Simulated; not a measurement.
# Band structure of BiBrO

BiBrO (space group P4/nmm, No. 129), with a = 3.916 Å and c = 8.077 Å. The bands below were calculated with the LDA functional (a plane-wave cutoff of 420 eV and 6 × 6 × 4 k-points). Dots are the computed points. Zero is the top of the valence band.

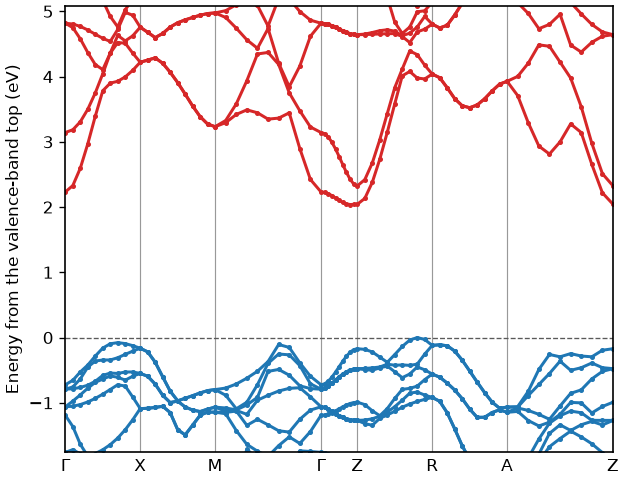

## Questions

1. Where on the path does the valence band peak?
2. Where does the lowest empty state lie?
3. Is the gap on this path direct, and how large is it?

## Answers

1. Between R and Z (about 20 % of the way from R).
2. Between Z and Γ (about 20 % of the way from Z).
3. Indirect, 2.04 eV; the smallest vertical gap is 2.21 eV.

Gaps from LDA tend to fall short of measured ones, often by a third or more. No spin–orbit coupling is included, which for Bi changes the bands noticeably.

Run time: 2.9 s on 1 × NVIDIA H100 80GB HBM3 (shared by up to 3 runs) with 3 threads of AMD EPYC 7R13 (Zen 3), shared host (SCF and bands, LDA, BiBrO, 6 atoms, k-mesh 6×6×4, cutoff 420 eV).
